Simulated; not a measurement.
**Angle-resolved view of the (100) face of rock-salt HfN (20-atom slab)**

Wanted: the bands by layer, the work function or ionisation potential, and valence spectra of the (100) face of rock-salt HfN (20-atom slab). Spin–orbit coupling is left out of the bands unless a step names it.

Program: an electronic-structure code. Level of theory: DFT, PBEsol, plane-wave PAW, scalar-relativistic; PAW set soft_1. Results are calculated unless marked as measured.

## 1. The starting structure

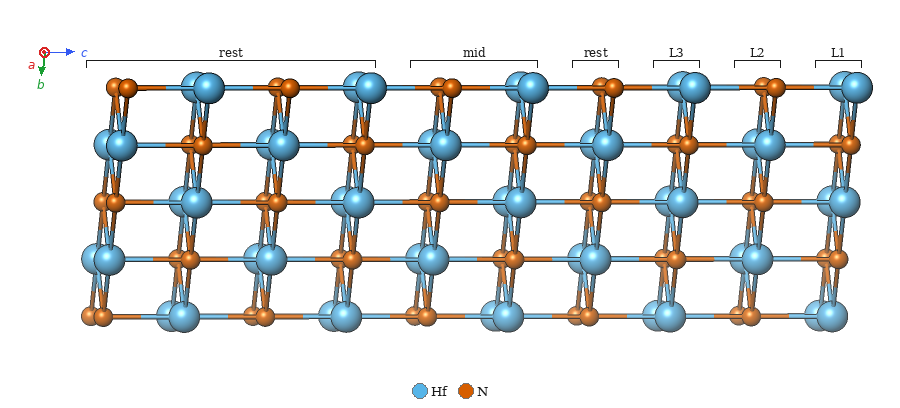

The starting structure, seen from the side, with the c axis across the page (hafnium blue, nitrogen orange). 1×2×1 cells are drawn. Some periodic images of atoms are drawn too.

The cell holds 20 atoms: 10 Hf and 10 N. Its edges and angles: a = 3.190 Å, b = 4.512 Å, c = 33.304 Å, α = 90.0°, β = 90.0°, γ = 135.0°. It derives from HfN. How the cell was made: stoichiometric; both faces alike; atoms in the cell: 20. Regions: L1, 2 atoms (1 Hf and 1 N); L2, 2 atoms (1 Hf and 1 N); L3, 2 atoms (1 N and 1 Hf); mid, 4 atoms (2 Hf and 2 N); rest, 10 atoms (5 Hf and 5 N). Vacuum lies along c.

Structure file:

```xyz
20
Lattice="3.1905 0.0000 0.0000 -3.1905 3.1905 0.0000 0.0000 0.0000 33.3040" Properties=species:S:1:pos:R:3
Hf    0.0000    3.1905   26.8040
N     1.5952    1.5952   26.8040
Hf    1.5952    1.5952   24.5480
N     0.0000    3.1905   24.5480
Hf    0.0000    3.1905   22.2920
N     1.5952    1.5952   22.2920
Hf    1.5952    1.5952   20.0360
N     0.0000    3.1905   20.0360
Hf    0.0000    3.1905   17.7800
N     1.5952    1.5952   17.7800
Hf    1.5952    1.5952   15.5240
N     0.0000    3.1905   15.5240
Hf    0.0000    3.1905   13.2680
N     1.5952    1.5952   13.2680
Hf    1.5952    1.5952   11.0120
N     0.0000    3.1905   11.0120
Hf    0.0000    3.1905    8.7560
N     1.5952    1.5952    8.7560
Hf    1.5952    1.5952    6.5000
N     0.0000    3.1905    6.5000
```

## 2. Relaxing the atoms

Levels and vacuum steps follow bond lengths, so the atoms are relaxed first. 8 atoms are held to stand for the bulk.

Input file input.yaml:

```yaml
crystal:
  lattice:
    - [3.1904657967, 0.0, 0.0]
    - [-3.1904657967, 3.1904657967, 0.0]
    - [0.0, 0.0, 33.304]
  atoms:
    - { symbol: Hf, position: [1.0, 1.0, 0.804828249] }
    - { symbol: "N", position: [1.0, 0.5, 0.804828249] }
    - { symbol: Hf, position: [1.0, 0.5, 0.737088638] }
    - { symbol: "N", position: [1.0, 1.0, 0.737088638] }
    - { symbol: Hf, position: [1.0, 1.0, 0.669349027] }
    - { symbol: "N", position: [1.0, 0.5, 0.669349027] }
    - { symbol: Hf, position: [1.0, 0.5, 0.601609416] }
    - { symbol: "N", position: [1.0, 1.0, 0.601609416] }
    - { symbol: Hf, position: [1.0, 1.0, 0.533869805] }
    - { symbol: "N", position: [1.0, 0.5, 0.533869805] }
    - { symbol: Hf, position: [1.0, 0.5, 0.466130195] }
    - { symbol: "N", position: [1.0, 1.0, 0.466130195] }
    - { symbol: Hf, position: [1.0, 1.0, 0.398390584] }
    - { symbol: "N", position: [1.0, 0.5, 0.398390584] }
    - { symbol: Hf, position: [1.0, 0.5, 0.330650973] }
    - { symbol: "N", position: [1.0, 1.0, 0.330650973] }
    - { symbol: Hf, position: [1.0, 1.0, 0.262911362] }
    - { symbol: "N", position: [1.0, 0.5, 0.262911362] }
    - { symbol: Hf, position: [1.0, 0.5, 0.195171751] }
    - { symbol: "N", position: [1.0, 1.0, 0.195171751] }
kpoints:
  mp_grid: { grid: [10, 10, 1] }
scf:
  occupations: { method: fermi_dirac, width: 0.02 }
  n_extra_bands: 16
hamiltonian:
  xc: pbesol
  pseudopotentials: { kind: paw, paw: { folder: soft_1 }, xc_functional: pbe }
output:
  forces: true
  write_potential: true
  volumetric_format: []
relax:
  f_tol: 0.03
  max_steps: 45
  constraints: [{ sites: [6, 7, 8, 9, 10, 11, 12, 13] }]
```

The run is started by

```console
dft run input.yaml --threads 4 --pin off --max-ram 11264MiB --backend cpu --events-out ev --progress --plain --runs-dir out
```

Numbers of over 12 decimals in the logs are rounded to 6 here.

Log:

```text
scf.n_extra_bands = 16 over 155 filled bands (N_el = 310.0): the run solves 171 bands
Engine: dft, x86_64-unknown-linux-gnu
Pseudopotentials: kind: paw
Pseudopotential: Hf, paw, valence charge 26, recommended cutoff 420 eV (normal), soft_1/Hf.paw
Pseudopotential: N, paw, valence charge 5, recommended cutoff 420 eV (normal), soft_1/N.paw
Functional definition: PBEsol
  exchange = pbesol_x
  correlation = pbesol_c
Crystal: 20 atoms, lattice volume = 339.004 Å³
Basis set: ecut = 420 eV, 6655 PW (Γ), exchange–correlation on 48×64×450 points (8 copies of the dense FFT grid, shifted against one another)
Bands: 171, of which v1, the nominal top of the filled ones, is band 155 counted from 1 (154 counted from 0)
Symmetry: 16 space group operations
Space group: P4/nmm (ITA 129), of the structure as read, at distance tolerance 7.0e-5 Å
k-points: 21 of 100
Non-local potential: Hf, projectors of the file, l = 0: 3, l = 1: 2, l = 2: 2, l = 3: 3
Non-local potential: N, projectors of the file, l = 0: 2, l = 1: 2, l = 2: 1
PAW form: soft (Blöchl's): semilocal exchange-correlation on the pseudo side does not see the compensation charge
PAW frozen core: Hf, regenerated for the run's functional, and the local potential with it (the file was generated under x = pbe(κ = 0.804, μ = 0.219515), c = pbe(β = 0.066725))
PAW frozen core: N, regenerated for the run's functional, and the local potential with it (the file was generated under x = pbe(κ = 0.804, μ = 0.219515), c = pbe(β = 0.066725))
PAW one-centre angular grid: Hf, 590 points (default); XC on 64 Gauss nodes
PAW one-centre angular grid: N, 110 points (default); XC on 64 Gauss nodes
Initial density: superposition of atomic densities (neutral atoms: chi_scale 0, normalization atom)
Initial wavefunctions: pseudopotential atomic-orbital guess
Functional: x = pbesol(κ = 0.804, μ = 0.123457), c = pbesol(β = 0.046)
SCF iter   1: F=—  HF=-159827.799103 eV  |F-HF|=—  |Δ(HF+E_count)|=         —  Δρ=1.22e-1  dr2=9.44e1  ethr=3.10e-3  ⟨swp⟩=7.3  Hψ=13536  notcnv=0  defer=39
preconditioner: auto → LDOS  [metal: Δε(μ)=0.021 eV  Ē_g=16.379 eV  σ=0.020 eV  W_gap=0.26  n_scr=104 (ndim 8)  ℏωp=34.3 eV  f_vac=0.293  D(μ)=6.71/eV (n_scr^D=20)  β→1.0]
SCF iter   2: F=—  HF=-159846.988629 eV  |F-HF|=—  |Δ(HF+E_count)|=    1.92e1  Δρ=1.53e-1  dr2=1.44e3  ethr=3.10e-3  ⟨swp⟩=13.4  Hψ=23090  notcnv=0  defer=150  recentre
SCF iter   3: F=—  HF=-159811.392967 eV  |F-HF|=—  |Δ(HF+E_count)|=    3.56e1  Δρ=4.64e-2  dr2=2.76e1  ethr=3.10e-3  ⟨swp⟩=9.3  Hψ=16324  notcnv=0  defer=166
SCF iter   4: F=—  HF=-159808.692565 eV  |F-HF|=—  |Δ(HF+E_count)|=    2.70e0  Δρ=9.32e-3  dr2=6.20e0  ethr=3.10e-3  ⟨swp⟩=5.9  Hψ=7149  notcnv=0  defer=166
SCF iter   5: F=—  HF=-159808.305565 eV  |F-HF|=—  |Δ(HF+E_count)|=   3.87e-1  Δρ=3.59e-3  dr2=3.40e0  ethr=2.00e-3  ⟨swp⟩=3.0  Hψ=4928  notcnv=0  defer=168
SCF iter   6: F=—  HF=-159808.037342 eV  |F-HF|=—  |Δ(HF+E_count)|=   2.68e-1  Δρ=2.59e-3  dr2=1.95e0  ethr=1.10e-3  ⟨swp⟩=4.6  Hψ=4688  notcnv=0  defer=171
SCF iter   7: F=—  HF=-159807.859970 eV  |F-HF|=—  |Δ(HF+E_count)|=   1.77e-1  Δρ=6.12e-3  dr2=9.36e0  ethr=6.30e-4  ⟨swp⟩=6.3  Hψ=7253  notcnv=0  defer=164  recentre
SCF iter   8: F=—  HF=-159807.746667 eV  |F-HF|=—  |Δ(HF+E_count)|=   1.13e-1  Δρ=2.25e-3  dr2=2.70e-1  ethr=6.30e-4  ⟨swp⟩=4.5  Hψ=4680  notcnv=0  defer=162
SCF iter   9: F=—  HF=-159807.989801 eV  |F-HF|=—  |Δ(HF+E_count)|=   2.43e-1  Δρ=6.31e-3  dr2=1.31e1  ethr=8.71e-5  ⟨swp⟩=7.2  Hψ=7786  notcnv=0  defer=158  recentre
SCF iter  10: F=—  HF=-159807.739908 eV  |F-HF|=—  |Δ(HF+E_count)|=   2.50e-1  Δρ=2.49e-3  dr2=1.60e0  ethr=8.71e-5  ⟨swp⟩=5.0  Hψ=4881  notcnv=0  defer=162
SCF iter  11: F=—  HF=-159807.845853 eV  |F-HF|=—  |Δ(HF+E_count)|=   1.06e-1  Δρ=4.71e-3  dr2=6.79e0  ethr=8.71e-5  ⟨swp⟩=4.1  Hψ=4303  notcnv=0  defer=161  recentre
SCF iter  12: F=—  HF=-159807.750748 eV  |F-HF|=—  |Δ(HF+E_count)|=   9.51e-2  Δρ=2.25e-3  dr2=1.51e0  ethr=8.71e-5  ⟨swp⟩=4.0  Hψ=4314  notcnv=0  defer=161
SCF iter  13: F=—  HF=-159807.744676 eV  |F-HF|=—  |Δ(HF+E_count)|=   6.07e-3  Δρ=2.11e-3  dr2=1.35e0  ethr=8.71e-5  ⟨swp⟩=2.0  Hψ=3771  notcnv=0  defer=159
SCF iter  14: F=—  HF=-159807.715827 eV  |F-HF|=—  |Δ(HF+E_count)|=   2.88e-2  Δρ=1.37e-3  dr2=5.42e-1  ethr=8.71e-5  ⟨swp⟩=3.5  Hψ=3871  notcnv=0  defer=163
SCF iter  15: F=—  HF=-159807.703965 eV  |F-HF|=—  |Δ(HF+E_count)|=   1.19e-2  Δρ=5.50e-4  dr2=7.95e-2  ethr=8.71e-5  ⟨swp⟩=3.2  Hψ=3689  notcnv=0  defer=161
SCF iter  16: F=—  HF=-159807.703490 eV  |F-HF|=—  |Δ(HF+E_count)|=   4.76e-4  Δρ=4.36e-4  dr2=4.67e-2  ethr=2.56e-5  ⟨swp⟩=4.1  Hψ=4418  notcnv=0  defer=161
SCF iter  17: F=—  HF=-159807.702747 eV  |F-HF|=—  |Δ(HF+E_count)|=   7.43e-4  Δρ=1.50e-4  dr2=5.43e-3  ethr=1.51e-5  ⟨swp⟩=1.3  Hψ=3612  notcnv=0  defer=156
SCF iter  18: F=—  HF=-159807.702597 eV  |F-HF|=—  |Δ(HF+E_count)|=   1.49e-4  Δρ=2.73e-5  dr2=9.12e-5  ethr=1.75e-6  ⟨swp⟩=2.0  Hψ=4108  notcnv=0  defer=156
SCF iter  19: F=-159807.702604 eV  HF=-159807.702604 eV  |F-HF|=2.52e-7  |Δ(HF+E_count)|=   7.00e-6  Δρ=7.30e-6  dr2=4.68e-7  ethr=7.26e-9  ⟨swp⟩=29.0  Hψ=74478  notcnv=0
SCF 1 converged in 19 iterations: F = -159807.702604 eV  dr2 = 4.68e-7
  Residual-converged pass: ⟨swp⟩=1.1  Hψ=3680  notcnv=0  max |occ|·‖R‖ = 7.1e-9 eV (tolerance 1.0e-8 eV)  dr2=4.68e-7  dr2_onsite=6.77e-8  max |Δocc| = 2.7e-11
  greatest PAW one-centre occupation: 0.998 electrons in one spin orbital (limit 2), on the Hf atom at site 18 (counted from 0), in its partial waves of l = 3
relax step   1: F+E_penalty+E_count = -159807.70260407 eV  Δ(F+E_penalty+E_count) = +0.000e0 eV  max|allowed force component| = 1.720e0 eV/Å  Δτ_max = 0.0000 Å  (19 SCF iters, dr2 threshold 2.25e-5 eV, accepted)
Initial density: handed on by an earlier stage of this run
Initial wavefunctions: those handed on with the density
iter 1 solved again at ethr=7.88e-4 eV; its pass at ethr=3.10e-3 eV (dr2=2.44e0 eV) is discarded
SCF iter   1: F=—  HF=-159808.022681 eV  |F-HF|=—  |Δ(HF+E_count)|=         —  Δρ=7.97e-3  dr2=2.44e0  ethr=7.88e-4  ⟨swp⟩=1.4  Hψ=14355  notcnv=0  defer=121
preconditioner: auto → LDOS  [metal: Δε(μ)=0.007 eV  Ē_g=16.870 eV  σ=0.020 eV  W_gap=0.08  n_scr=104 (ndim 8)  ℏωp=34.3 eV  f_vac=0.311  D(μ)=6.94/eV (n_scr^D=20)  β→1.0]
SCF iter   2: F=—  HF=-159807.967829 eV  |F-HF|=—  |Δ(HF+E_count)|=   5.49e-2  Δρ=4.22e-3  dr2=8.69e-2  ethr=7.87e-4  ⟨swp⟩=2.6  Hψ=4563  notcnv=0  defer=121
SCF iter   3: F=—  HF=-159807.954490 eV  |F-HF|=—  |Δ(HF+E_count)|=   1.33e-2  Δρ=2.16e-3  dr2=3.68e-2  ethr=2.80e-5  ⟨swp⟩=3.8  Hψ=9520  notcnv=0  defer=167
SCF iter   4: F=—  HF=-159807.948711 eV  |F-HF|=—  |Δ(HF+E_count)|=   5.78e-3  Δρ=5.62e-4  dr2=4.19e-3  ethr=1.19e-5  ⟨swp⟩=2.0  Hψ=6504  notcnv=0  defer=167
SCF iter   5: F=—  HF=-159807.948408 eV  |F-HF|=—  |Δ(HF+E_count)|=   3.03e-4  Δρ=1.18e-4  dr2=2.81e-4  ethr=1.35e-6  ⟨swp⟩=2.0  Hψ=5803  notcnv=0  defer=167
SCF iter   6: F=-159807.948364 eV  HF=-159807.948373 eV  |F-HF|=9.13e-6  |Δ(HF+E_count)|=   3.50e-5  Δρ=3.69e-5  dr2=1.13e-5  ethr=3.23e-8  ⟨swp⟩=23.8  Hψ=68612  notcnv=0
SCF 2 converged in 6 iterations: F = -159807.948364 eV  dr2 = 1.13e-5
  Residual-converged pass: ⟨swp⟩=1.0  Hψ=3676  notcnv=0  max |occ|·‖R‖ = 7.1e-9 eV (tolerance 1.0e-8 eV)  dr2=1.13e-5  dr2_onsite=8.81e-7  max |Δocc| = 1.3e-11
relax step   2: F+E_penalty+E_count = -159807.94836417 eV  Δ(F+E_penalty+E_count) = -2.458e-1 eV  max|allowed force component| = 9.430e-1 eV/Å  Δτ_max = 0.1720 Å  (6 SCF iters, dr2 threshold 1.00e-4 eV, accepted)
SCF iter   1: F=—  HF=-159808.032068 eV  |F-HF|=—  |Δ(HF+E_count)|=         —  Δρ=3.29e-3  dr2=7.89e-1  ethr=9.77e-4  ⟨swp⟩=3.3  Hψ=6132  notcnv=0  defer=171
preconditioner: auto → LDOS  [metal: Δε(μ)=0.019 eV  Ē_g=16.828 eV  σ=0.020 eV  W_gap=0.23  n_scr=104 (ndim 8)  ℏωp=34.3 eV  f_vac=0.309  D(μ)=7.30/eV (n_scr^D=24)  β→1.0]
SCF iter   2: F=—  HF=-159808.017254 eV  |F-HF|=—  |Δ(HF+E_count)|=   1.48e-2  Δρ=1.76e-3  dr2=1.50e-2  ethr=2.55e-4  ⟨swp⟩=2.0  Hψ=4492  notcnv=0  defer=169
SCF iter   3: F=—  HF=-159808.014512 eV  |F-HF|=—  |Δ(HF+E_count)|=   2.74e-3  Δρ=1.07e-3  dr2=8.82e-3  ethr=4.83e-6  ⟨swp⟩=3.0  Hψ=9347  notcnv=0  defer=169
SCF iter   4: F=—  HF=-159808.013240 eV  |F-HF|=—  |Δ(HF+E_count)|=   1.27e-3  Δρ=3.37e-4  dr2=1.32e-3  ethr=2.85e-6  ⟨swp⟩=2.0  Hψ=6503  notcnv=0  defer=169
SCF iter   5: F=—  HF=-159808.013130 eV  |F-HF|=—  |Δ(HF+E_count)|=   1.11e-4  Δρ=7.35e-5  dr2=1.10e-4  ethr=4.24e-7  ⟨swp⟩=2.0  Hψ=5839  notcnv=0  defer=169
SCF iter   6: F=-159808.013114 eV  HF=-159808.013118 eV  |F-HF|=3.65e-6  |Δ(HF+E_count)|=   1.19e-5  Δρ=1.86e-5  dr2=5.36e-6  ethr=1.79e-8  ⟨swp⟩=19.0  Hψ=57915  notcnv=0
SCF 3 converged in 6 iterations: F = -159808.013114 eV  dr2 = 5.36e-6
  Residual-converged pass: ⟨swp⟩=1.2  Hψ=3687  notcnv=0  max |occ|·‖R‖ = 7.1e-9 eV (tolerance 1.0e-8 eV)  dr2=5.36e-6  dr2_onsite=7.12e-7  max |Δocc| = 7.7e-11
relax step   3: F+E_penalty+E_count = -159808.01311422 eV  Δ(F+E_penalty+E_count) = -6.475e-2 eV  max|allowed force component| = 1.796e-1 eV/Å  Δτ_max = 0.0521 Å  (6 SCF iters, dr2 threshold 5.56e-5 eV, accepted)
SCF iter   1: F=—  HF=-159808.016089 eV  |F-HF|=—  |Δ(HF+E_count)|=         —  Δρ=7.93e-4  dr2=7.32e-3  ethr=1.98e-4  ⟨swp⟩=2.3  Hψ=4932  notcnv=0  defer=167
preconditioner: auto → LDOS  [metal: Δε(μ)=0.021 eV  Ē_g=16.831 eV  σ=0.020 eV  W_gap=0.26  n_scr=104 (ndim 8)  ℏωp=34.3 eV  f_vac=0.310  D(μ)=8.07/eV (n_scr^D=48)  β→1.0]
SCF iter   2: F=—  HF=-159808.015725 eV  |F-HF|=—  |Δ(HF+E_count)|=   3.65e-4  Δρ=5.25e-4  dr2=1.16e-3  ethr=2.36e-6  ⟨swp⟩=2.3  Hψ=6750  notcnv=0  defer=173
SCF iter   3: F=—  HF=-159808.015410 eV  |F-HF|=—  |Δ(HF+E_count)|=   3.14e-4  Δρ=1.92e-4  dr2=3.19e-4  ethr=3.74e-7  ⟨swp⟩=3.0  Hψ=7438  notcnv=0  defer=173
SCF iter   4: F=—  HF=-159808.015370 eV  |F-HF|=—  |Δ(HF+E_count)|=   4.03e-5  Δρ=6.09e-5  dr2=3.27e-5  ethr=1.03e-7  ⟨swp⟩=2.2  Hψ=5861  notcnv=0  defer=173
SCF iter   5: F=—  HF=-159808.015366 eV  |F-HF|=—  |Δ(HF+E_count)|=   4.63e-6  Δρ=1.40e-5  dr2=3.08e-6  ethr=1.06e-8  ⟨swp⟩=2.6  Hψ=6281  notcnv=0  defer=173
SCF iter   6: F=-159808.015365 eV  HF=-159808.015365 eV  |F-HF|=1.44e-7  |Δ(HF+E_count)|=   3.71e-7  Δρ=5.14e-6  dr2=2.91e-7  ethr=6.50e-10  ⟨swp⟩=18.2  Hψ=52680  notcnv=0
SCF 4 converged in 6 iterations: F = -159808.015365 eV  dr2 = 2.91e-7
relax step   4: F+E_penalty+E_count = -159808.01536503 eV  Δ(F+E_penalty+E_count) = -2.251e-3 eV  max|allowed force component| = 5.438e-2 eV/Å  Δτ_max = 0.0113 Å  (6 SCF iters, dr2 threshold 2.02e-6 eV, accepted)
SCF iter   1: F=—  HF=-159808.016138 eV  |F-HF|=—  |Δ(HF+E_count)|=         —  Δρ=3.11e-4  dr2=7.22e-4  ethr=3.89e-6  ⟨swp⟩=2.0  Hψ=7064  notcnv=0  defer=173
preconditioner: auto → LDOS  [metal: Δε(μ)=0.028 eV  Ē_g=16.831 eV  σ=0.020 eV  W_gap=0.33  n_scr=104 (ndim 8)  ℏωp=34.3 eV  f_vac=0.310  D(μ)=7.99/eV (n_scr^D=48)  β→1.0]
SCF iter   2: F=—  HF=-159808.016041 eV  |F-HF|=—  |Δ(HF+E_count)|=   9.75e-5  Δρ=1.87e-4  dr2=1.53e-4  ethr=2.33e-7  ⟨swp⟩=2.1  Hψ=7222  notcnv=0  defer=173
SCF iter   3: F=—  HF=-159808.016019 eV  |F-HF|=—  |Δ(HF+E_count)|=   2.22e-5  Δρ=6.02e-5  dr2=2.11e-5  ethr=4.92e-8  ⟨swp⟩=3.0  Hψ=7366  notcnv=0  defer=173
SCF iter   4: F=—  HF=-159808.015893 eV  |F-HF|=—  |Δ(HF+E_count)|=   1.26e-4  Δρ=1.16e-5  dr2=1.41e-6  ethr=6.82e-9  ⟨swp⟩=2.7  Hψ=7134  notcnv=0  defer=173
SCF iter   5: F=—  HF=-159808.015893 eV  |F-HF|=—  |Δ(HF+E_count)|=   1.49e-7  Δρ=5.42e-6  dr2=3.06e-7  ethr=4.55e-10  ⟨swp⟩=2.8  Hψ=7278  notcnv=0  defer=173
SCF iter   6: F=-159808.015893 eV  HF=-159808.015893 eV  |F-HF|=3.46e-8  |Δ(HF+E_count)|=   4.51e-8  Δρ=1.79e-6  dr2=5.38e-8  ethr=3.23e-11  ⟨swp⟩=17.7  Hψ=48137  notcnv=0
SCF 5 converged in 6 iterations: F = -159808.015893 eV  dr2 = 5.38e-8
relax step   5: F+E_penalty+E_count = -159808.01589280 eV  Δ(F+E_penalty+E_count) = -5.278e-4 eV  max|allowed force component| = 1.912e-2 eV/Å  Δτ_max = 0.0044 Å  (6 SCF iters, accepted)
NSCF: frozen V_eff on 21 k-points
the band table was solved once a step of the walk had ended and its energy, with any forces and stress, was formed, with the checks that follow a solve (16415 applications of the Hamiltonian). They found nothing against the state; the energy, forces and stress were not computed again (output.eigenvalues in the input reference)
WARN: The output density's exchange-correlation potential varies sharply where the density is thin. Do not read a vacuum level from v_tot or v_xc, or from such a field of the output density. On a cell that repeats whose density bears no net charge and no dipole along the vacuum's axis use v_es (v_loc + v_h of the components); under efield.dipole_correction with no amplitude use v_es + v_field, which holds any externa [...]
SCF converged after 6 iterations
Free energy (F): -159808.015893 eV
Harris-Foulkes:  -159808.015893 eV  (|F-HF|=3.46e-8)
Internal energy: -159808.005303 eV  (E = F + TS)
E sigma→0 (E₀):  -159808.010598 eV
Entropy (-TS):   -0.010590 eV (-0.530 meV/atom)
Fermi energy:    14.219001 eV
--- Per-component energies (eV) ---
  E_band       = -1154.818099
  E_kinetic    = 5383.196538
  E_local      = -572078.204429  (includes V_loc(G=0)·N_el)
  E_nonlocal   = 1027.171978
  E_hartree    = 284332.917666
  E_xc         = -3245.067284
  E_vxc        = -3311.069158  (∫ρ·V_xc dr)
  E_paw        = -77005.783010  (= ΣΔE_a)
  E_vpaw       = -841.550437  (= ΣTr[D̂ρ^β])
  E_aug_tail   = 0.009150  (compensation charges beyond the density's cutoff)
  E_ewald      = 201764.962537
  E_core_change = 12.791550  (= ΣΔE_core)
  E_smearing   = -0.010590  (= −TS)
  E_closure    = 0.000000  (closes the sum)
  Σ components = -159808.015893   (vs F -159808.015893, Δ=0.00e0)
--- Forces (eV/Å), atoms counted from 1 ---
  atom   1  Hf     0.00000000    -0.00000000    -0.00912219
  atom   2  N     -0.00000000    -0.00000000    -0.00501729
  atom   3  Hf     0.00000000    -0.00000000     0.00042786
  atom   4  N     -0.00000000    -0.00000000     0.01912262
  atom   5  Hf    -0.00000000    -0.00000000     0.00202433
  atom   6  N     -0.00000000     0.00000000    -0.00744482
  atom   7  Hf    -0.00000000    -0.00000000    -0.20916211
  atom   8  N      0.00000000     0.00000000     0.15452103
  atom   9  Hf    -0.00000000    -0.00000000     0.13996383
  atom  10  N     -0.00000000     0.00000000    -0.12259295
  atom  11  Hf    -0.00000000    -0.00000000    -0.13996383
  atom  12  N     -0.00000000     0.00000000     0.12259295
  atom  13  Hf     0.00000000    -0.00000000     0.20916211
  atom  14  N      0.00000000     0.00000000    -0.15452103
  atom  15  Hf    -0.00000000    -0.00000000    -0.00202433
  atom  16  N     -0.00000000     0.00000000     0.00744482
  atom  17  Hf     0.00000000    -0.00000000    -0.00042786
  atom  18  N     -0.00000000     0.00000000    -0.01912262
  atom  19  Hf     0.00000000    -0.00000000     0.00912219
  atom  20  N     -0.00000000    -0.00000000     0.00501729
  max |Σ_I F_I| component: 2.34e-17 eV/Å
--- Band table (eV; the first three rows and the last of 21) ---
  k-point 0: bands = [... 151 lower, 11.5870, 11.5870, 11.5952, 11.5952, 12.0825, 12.6381, 13.1569, 13.5497, ... 12 higher]
  k-point 1: bands = [... 151 lower, 11.5242, 11.6921, 11.9499, 12.3006, 12.7304, 13.2026, 13.6520, 13.9094, ... 12 higher]
  k-point 2: bands = [... 151 lower, 12.6942, 12.8605, 13.1134, 13.4381, 13.8017, 14.0182, 14.1661, 14.2485, ... 12 higher]
  k-point 20: bands = [... 151 lower, 11.0213, 11.5042, 11.5042, 12.4659, 12.4659, 13.5655, 13.5655, 14.6998, ... 12 higher]
--- Relaxed structure (5 steps of the walk, 5 accepted, 0 SCFs on fresh bases) ---
  F+E_penalty+E_count = -159808.01589280 eV   max|allowed force component| = 1.912e-2 eV/Å
  atoms:
    - { symbol: Hf, position: [1.000000, 1.000000, 0.800978] }
    - { symbol: N, position: [1.000000, 0.500000, 0.806547] }
    - { symbol: Hf, position: [1.000000, 0.500000, 0.736540] }
    - { symbol: N, position: [1.000000, 1.000000, 0.736819] }
    - { symbol: Hf, position: [1.000000, 1.000000, 0.669317] }
    - { symbol: N, position: [1.000000, 0.500000, 0.668891] }
    - { symbol: Hf, position: [1.000000, 0.500000, 0.601609416] }
    - { symbol: N, position: [1.000000, 1.000000, 0.601609416] }
    - { symbol: Hf, position: [1.000000, 1.000000, 0.533870] }
    - { symbol: N, position: [1.000000, 0.500000, 0.533870] }
    - { symbol: Hf, position: [1.000000, 0.500000, 0.466130195] }
    - { symbol: N, position: [1.000000, 1.000000, 0.466130195] }
    - { symbol: Hf, position: [1.000000, 1.000000, 0.398391] }
    - { symbol: N, position: [1.000000, 0.500000, 0.398391] }
    - { symbol: Hf, position: [1.000000, 0.500000, 0.330683] }
    - { symbol: N, position: [1.000000, 1.000000, 0.331109] }
    - { symbol: Hf, position: [1.000000, 1.000000, 0.263460] }
    - { symbol: N, position: [1.000000, 0.500000, 0.263181] }
    - { symbol: Hf, position: [1.000000, 0.500000, 0.199022] }
    - { symbol: N, position: [1.000000, 1.000000, 0.193453] }
```

Run time: 7.2 min. Hardware: 4 threads of AMD EPYC 7571, shared host; peak memory 2.2 GiB; 28 min of CPU time.

[end of part 1 of 3]

[Logs are printed without paths, hosts, clocks, repeated set-up lines and the standing remarks that a program may print on its own settings, such as how far it seeks lower states.]

[Hosts, paths, dates, database ids (printed as entryN), source tags and the programs' standing remarks are cut or masked in the printed files.]

[Maps of the electrostatic potential energy from the program leave out the sawtooth potential of an applied field or a dipole correction, so their vacuum need not be flat; work functions include it.]
